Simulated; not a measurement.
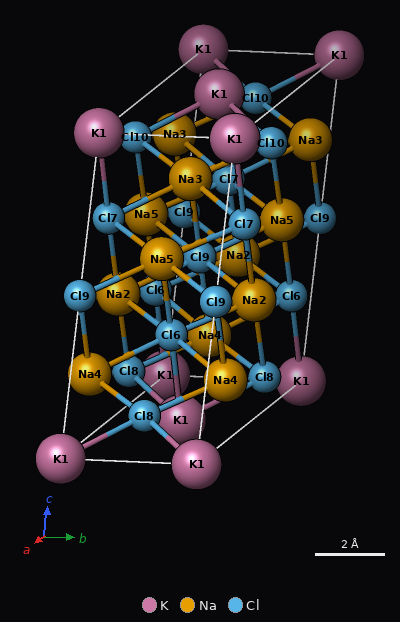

Figure 1. The input geometry (ball-and-stick view of the cell 2 times as large as that of the calculation, set on its symmetry axes, seen slightly off an axis; atoms are numbered from 1 in the order of the input).

Single-point calculation, with input and output: KNa₄Cl₅ (charge −0.5)

The run: single-point calculation of KNa₄Cl₅ (C2/m, 10 atoms in the cell, total charge −0.5). Method and program: DFT r2SCAN, scalar-relativistic, plane waves, PAW, no spin polarisation.

The structure derives from a Materials Project entry. Figures and captions count atoms from 1; the log counts them from 0 in places.

### The input
```yaml
crystal:
  lattice:
    - [0.0, -4.04387774, 0.0]
    - [-6.7348928374, -2.02193887, 0.0]
    - [-1.8057234362, -2.02193887, -8.7096790893]
  atoms:
    - { symbol: K, position: [0.0, 0.0, 0.0] }
    - { symbol: Na, position: [0.59710409, 0.20786359, 0.59792823] }
    - { symbol: Na, position: [0.2002875, 0.39128368, 0.20814132] }
    - { symbol: Na, position: [0.7997125, 0.60871632, 0.79185868] }
    - { symbol: Na, position: [0.40289591, 0.79213641, 0.40207177] }
    - { symbol: Cl, position: [0.20651235, 0.90135522, 0.68562008] }
    - { symbol: Cl, position: [0.79348765, 0.09864478, 0.31437992] }
    - { symbol: Cl, position: [0.39052632, 0.33159095, 0.88735641] }
    - { symbol: Cl, position: [0.0, 0.5, 0.5] }
    - { symbol: Cl, position: [0.60947368, 0.66840905, 0.11264359] }
total_charge: -0.5
basis:
  ecutwfc: 500
  fft_grid_basis: typed
kpoints:
  mp_grid: { grid: [8, 8, 8] }
hamiltonian:
  xc: r2scan
  pseudopotentials: { kind: paw }
scf:
  occupations: { method: gaussian, width: 0.05 }
output:
  forces: true
  stress: true
  eigenvalues: true
  bader: true
  write_density: true
  volumetric_format: npy
```

Hardware: 2 threads of Arm Neoverse N1, 98 GiB of memory available, shared host.

Command:
```bash
dft run input.yaml --threads 2 --pin off --max-ram 4096MiB --backend cpu --events-out ev --progress --plain --runs-dir out
```

### Output
```
Engine: dft, aarch64-unknown-linux-gnu
Pseudopotentials: kind: paw
Pseudopotential: K, paw, valence charge 9, recommended cutoff 500 eV (meta_gga), K.paw
Pseudopotential: Na, paw, valence charge 9, recommended cutoff 500 eV (meta_gga), Na.paw
Pseudopotential: Cl, paw, valence charge 7, recommended cutoff 500 eV (meta_gga), Cl.paw
Functional definition: r2SCAN
  parameter k0 = 0.174
  parameter k1 = 0.065
  parameter a1 = 4.9479
  exchange = r2scan_x(k0 = k0, k1 = k1, a1 = a1)
  correlation = r2scan_c
Crystal: 10 atoms, lattice volume = 237.209 Å³
Basis set: ecut = 500 eV, 6049 PW (Γ), exchange–correlation on 120×216×288 points (64 copies of the dense FFT grid, shifted against one another)
Bands: 51, of which v1, the nominal top of the filled ones, is band 40 counted from 1 (39 counted from 0)
Symmetry: 4 space group operations
Space group: C2/m (ITA 12), of the structure as read, at distance tolerance 6.2e-5 Å
k-points: 150 of 512
Non-local potential: K, projectors of the file, l = 0: 3, l = 1: 2, l = 2: 2
Non-local potential: Na, projectors of the file, l = 0: 3, l = 1: 2, l = 2: 1
Non-local potential: Cl, projectors of the file, l = 0: 2, l = 1: 2, l = 2: 2
PAW form: soft (Blöchl's): semilocal exchange-correlation on the pseudo side does not see the compensation charge
PAW frozen core: K, regenerated for the run's functional (the file was generated under x = pbe(κ = 0.804, μ = 0.2195149727645171), c = pbe(β = 0.06672455060314922))
PAW frozen core: Na, regenerated for the run's functional (the file was generated under x = pbe(κ = 0.804, μ = 0.2195149727645171), c = pbe(β = 0.06672455060314922))
PAW frozen core: Cl, regenerated for the run's functional (the file was generated under x = pbe(κ = 0.804, μ = 0.2195149727645171), c = pbe(β = 0.06672455060314922))
PAW one-centre angular grid: K, 302 points (default); XC on 160 Gauss nodes
PAW one-centre angular grid: Na, 302 points (default); XC on 339 of its mesh's 2595 points in the sphere
PAW one-centre angular grid: Cl, 302 points (default); XC on 160 Gauss nodes
Initial density: superposition of atomic densities (neutral atoms scaled as one to the charged cell's electrons: chi_scale 0, normalization atom), corrected by the library's trained network
Initial wavefunctions: pseudopotential atomic-orbital guess
Functional: x = r2scan, c = r2scan; τ floored in thin density (d = 2e-4 eV/Å³)
SCF iter   1: F=—  HF=-12931.891655 eV  |F-HF|=—  |Δ(HF+E_count)|=         —  Δρ=8.28e-3  dr2=1.80e-1  dr2_τ=6.40e-3  ethr=1.77e-3  ⟨swp⟩=10.8  Hψ=37995  notcnv=0  defer=11
preconditioner: auto → LDOS  [metal: Δε(μ)=0.016 eV  Ē_g=9.857 eV  σ=0.050 eV  W_gap=0.17  n_scr=54 (ndim 8)  ℏωp=13.3 eV  f_vac=0.042  D(μ)=0.89/eV (n_scr^D=2)  β→1.0]
SCF iter   2: F=—  HF=-12931.967089 eV  |F-HF|=—  |Δ(HF+E_count)|=   7.54e-2  Δρ=4.01e-3  dr2=2.80e-2  dr2_τ=5.46e-3  ethr=2.23e-4  ⟨swp⟩=3.0  Hψ=16126  notcnv=0  defer=602
SCF iter   3: F=—  HF=-12931.955513 eV  |F-HF|=—  |Δ(HF+E_count)|=   1.16e-2  Δρ=6.20e-4  dr2=1.08e-3  dr2_τ=8.43e-5  ethr=3.48e-5  ⟨swp⟩=2.0  Hψ=14095  notcnv=0  defer=602
SCF iter   4: F=—  HF=-12931.955326 eV  |F-HF|=—  |Δ(HF+E_count)|=   1.86e-4  Δρ=1.72e-4  dr2=1.02e-4  dr2_τ=5.81e-6  ethr=1.34e-6  ⟨swp⟩=2.0  Hψ=12348  notcnv=0  defer=602
SCF iter   5: F=—  HF=-12931.955317 eV  |F-HF|=—  |Δ(HF+E_count)|=   9.09e-6  Δρ=5.18e-5  dr2=1.25e-5  dr2_τ=7.19e-7  ethr=1.27e-7  ⟨swp⟩=2.0  Hψ=10327  notcnv=0  defer=602
SCF iter   6: F=—  HF=-12931.955255 eV  |F-HF|=—  |Δ(HF+E_count)|=   6.25e-5  Δρ=1.75e-5  dr2=7.88e-7  dr2_τ=4.17e-8  ethr=1.55e-8  ⟨swp⟩=2.0  Hψ=9506  notcnv=0  defer=602
SCF iter   7: F=-12931.955255 eV  HF=-12931.955255 eV  |F-HF|=3.88e-9  |Δ(HF+E_count)|=   2.13e-8  Δρ=2.97e-6  dr2=3.28e-8  dr2_τ=1.45e-9  ethr=1.24e-10  ⟨swp⟩=12.5  Hψ=35100  notcnv=0
SCF 1 converged in 7 iterations: F = -12931.955255 eV  dr2 = 3.28e-8
  greatest PAW one-centre occupation: 1.000 electrons in one spin orbital (limit 2), on the Na atom at site 3 (counted from 0), in its partial waves of l = 0
```

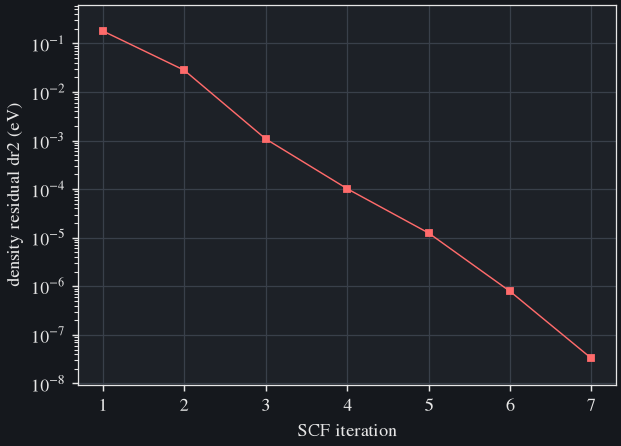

Figure 2. Convergence of the self-consistent field: density residual dr2 against the SCF iteration. The residual falls at every step.

```
SCF converged after 7 iterations
Free energy (F): -12931.955255 eV
Harris-Foulkes:  -12931.955255 eV  (|F-HF|=3.88e-9)
Internal energy: -12931.954127 eV  (E = F + TS)
E sigma→0 (E₀):  -12931.954691 eV
Entropy (-TS):   -0.001128 eV (-0.113 meV/atom)
Fermi energy:    7.640396 eV
--- Per-component energies (eV) ---
  E_band       = -1132.814145
  E_kinetic    = 1552.401330
  E_local      = -6979.737794  (includes V_loc(G=0)·N_el)
  E_nonlocal   = 618.892470
  E_hartree    = 2457.282336
  E_xc         = -809.987393
  E_vxc        = -1092.748939  (∫ρ·V_xc dr)
  E_paw        = -5191.613420  (= ΣΔE_a)
  E_vpaw       = -213.090070  (= ΣTr[D̂ρ^β])
  E_aug_tail   = 0.000159  (compensation charges beyond the density's cutoff)
  E_vtau       = 66.899996  (kinetic-family band-sum trace: ∫τ·v_τ [+ j·A + Jᵃ·Aᵃ] dr)
  E_ewald      = -4578.208526
  E_core_change = -0.983288  (= ΣΔE_core)
  E_smearing   = -0.001128  (= −TS)
  E_closure    = -0.000000  (closes the sum)
  E_deformation_potential = -5.109651  (in the stress; not in F)
  Σ components = -12931.955255   (vs F -12931.955255, Δ=0.00e0)
--- Forces (eV/Å), atoms counted from 1 ---
  atom   1  K      0.00000000    -0.00000000     0.00000000
  atom   2  Na     0.02133835    -0.00000000    -0.00525733
  atom   3  Na     0.02829251    -0.00000000    -0.00846883
  atom   4  Na    -0.02829251     0.00000000     0.00846883
  atom   5  Na    -0.02133835     0.00000000     0.00525733
  atom   6  Cl    -0.01081625     0.00000000     0.00691397
  atom   7  Cl     0.01081625    -0.00000000    -0.00691397
  atom   8  Cl    -0.02713016     0.00000000     0.00550440
  atom   9  Cl     0.00000000     0.00000000     0.00000000
  atom  10  Cl     0.02713016    -0.00000000    -0.00550440
  max |Σ_I F_I| component: 3.47e-18 eV/Å
--- Stress (GPa, compression-positive) ---
        0.781762      -0.000000      -0.013268
       -0.000000       0.761404       0.000000
       -0.013269       0.000000       0.756531
  P = ⅓ Tr σ = 0.7666 GPa (7.666 kbar)
--- Band table (eV; the first three rows and the last of 150) ---
  k-point 0: bands = ["-50.2831", "-50.2829", "-50.2727", "-50.2726", "-27.3535", "-20.7117", "-20.7064", "-20.7044", "-20.7018", "-20.6956", "-20.6954", "-20.6953", "-20.6887", "-20.6885", "-20.6847", "-20.6804", "-20.6793", "-12.3963", "-12.2566", "-12.1526", "-12.1516", "-12.0815", "-10.0725", "-10.0508", "-9.9526", "-0.9040", "-0.8147", "-0.6421", "-0.5335", "-0.1521", "0.1363", "0.2272", "0.2703", "0.3352", "0.3389", "0.3796", "0.5106", "0.7212", "0.7248", "0.7303", "6.4960", "8.7142", "8.8276", "9.1830", "9.6273", "9.7753", "10.2426", "10.6476", "10.9233", "11.1859", "11.1994"]
  k-point 1: bands = ["-50.2831", "-50.2829", "-50.2727", "-50.2726", "-27.3535", "-20.7117", "-20.7064", "-20.7045", "-20.7015", "-20.6956", "-20.6954", "-20.6953", "-20.6891", "-20.6883", "-20.6847", "-20.6804", "-20.6793", "-12.3959", "-12.2592", "-12.1771", "-12.1245", "-12.0810", "-10.0725", "-10.0522", "-9.9526", "-0.9495", "-0.7976", "-0.6039", "-0.4819", "-0.2128", "0.1357", "0.2439", "0.2516", "0.3348", "0.3628", "0.4084", "0.5145", "0.6832", "0.7123", "0.7171", "6.5702", "8.6500", "8.7135", "9.1002", "9.6338", "9.9585", "10.2446", "10.6805", "10.8712", "11.2097", "11.3300"]
  k-point 2: bands = ["-50.2831", "-50.2829", "-50.2727", "-50.2726", "-27.3535", "-20.7118", "-20.7065", "-20.7045", "-20.7009", "-20.6956", "-20.6953", "-20.6952", "-20.6899", "-20.6881", "-20.6847", "-20.6804", "-20.6793", "-12.3948", "-12.2658", "-12.1947", "-12.1029", "-12.0773", "-10.0725", "-10.0554", "-9.9525", "-1.0146", "-0.7734", "-0.5220", "-0.3868", "-0.2868", "0.0710", "0.2247", "0.3203", "0.3344", "0.4008", "0.4589", "0.5285", "0.5598", "0.6866", "0.6937", "6.7807", "8.3008", "8.6775", "8.9475", "9.7364", "10.0653", "10.3580", "10.7266", "10.9089", "11.2702", "11.3262"]
  k-point 149: bands = ["-50.2829", "-50.2828", "-50.2725", "-50.2725", "-27.3422", "-20.7117", "-20.7076", "-20.7061", "-20.7039", "-20.6975", "-20.6971", "-20.6955", "-20.6940", "-20.6923", "-20.6879", "-20.6849", "-20.6847", "-12.2123", "-12.1588", "-12.0896", "-12.0730", "-12.0645", "-10.1260", "-10.0922", "-10.0350", "-0.9551", "-0.9121", "-0.7181", "-0.7121", "-0.3620", "-0.3259", "-0.0007", "0.0004", "0.0421", "0.2381", "0.2617", "0.2857", "0.3129", "0.4060", "0.4773", "8.6611", "8.8380", "9.0973", "9.2358", "9.4559", "9.7688", "10.3387", "10.6566", "10.7156", "11.3811", "11.5590"]
--- Bader charges: 10 sites ---
  site symbol  charge [e]  shift [e]
     0      K      0.7977     0.0000
     1     Na      0.8618     0.0003
     2     Na      0.8614     0.0003
     3     Na      0.8614     0.0003
     4     Na      0.8618     0.0003
     5     Cl     -0.9565     0.0002
     6     Cl     -0.9565     0.0002
     7     Cl     -0.9390     0.0002
     8     Cl     -0.9531     0.0003
     9     Cl     -0.9391     0.0002
  estimated error of the sums over rays = 2.1e-4 e
```

### Results in brief

```json
{"quantity": "outcome", "value": "converged"}
{"quantity": "space group (tolerance 0.01 Å)", "value": "C2/m (12)"}
{"quantity": "electrons treated", "value": "80.500"}
{"quantity": "free energy", "value": "−12931.9553 eV"}
{"quantity": "Fermi energy", "value": "7.640 eV"}
{"quantity": "gap on the k-point mesh", "value": "none (metallic)"}
{"quantity": "pressure", "value": "0.77 GPa"}
{"quantity": "largest force (length of the vector)", "value": "0.030 eV/Å"}
{"quantity": "wall time", "value": "4.1 min (CPU time 8.1 min)"}
{"quantity": "peak memory", "value": "1.9 GiB"}
```
